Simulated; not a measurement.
# How the atoms of CdO vibrate

CdO in the hexagonal space group P6₃mc, a = 3.624 Å and c = 5.657 Å. Drawn are three of the zone-centre modes. The arrows give direction and relative size of each atom's displacement. Modes computed with PBEsol by linear response, at the computed lattice constants.

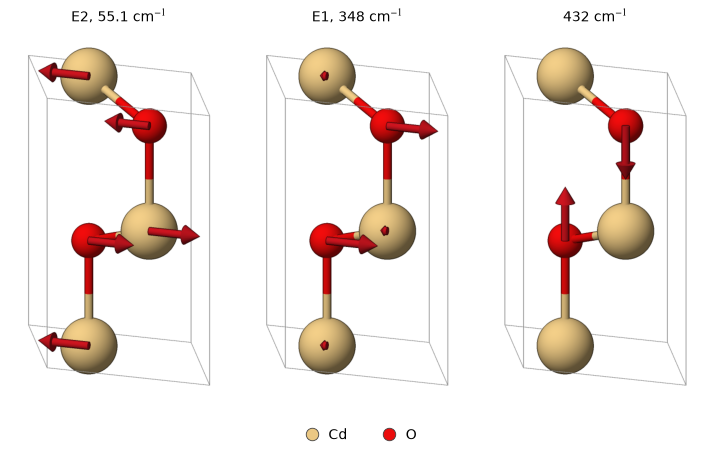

The E2 mode at 55.1 cm⁻¹ is twofold, so the motion can also point elsewhere; in it Cd has 90 % of the kinetic energy. The E1 mode at 348 cm⁻¹ is twofold, so the motion can also point elsewhere; in it O has 88 % of the kinetic energy. The mode at 432 cm⁻¹: O has 98 % of the kinetic energy.

The run (DFPT phonons, PBEsol, CdO, 4 atoms, k-mesh 18×18×10, cutoff 420 eV) took 3.3 min on 4 threads of Arm Neoverse V2, shared host.
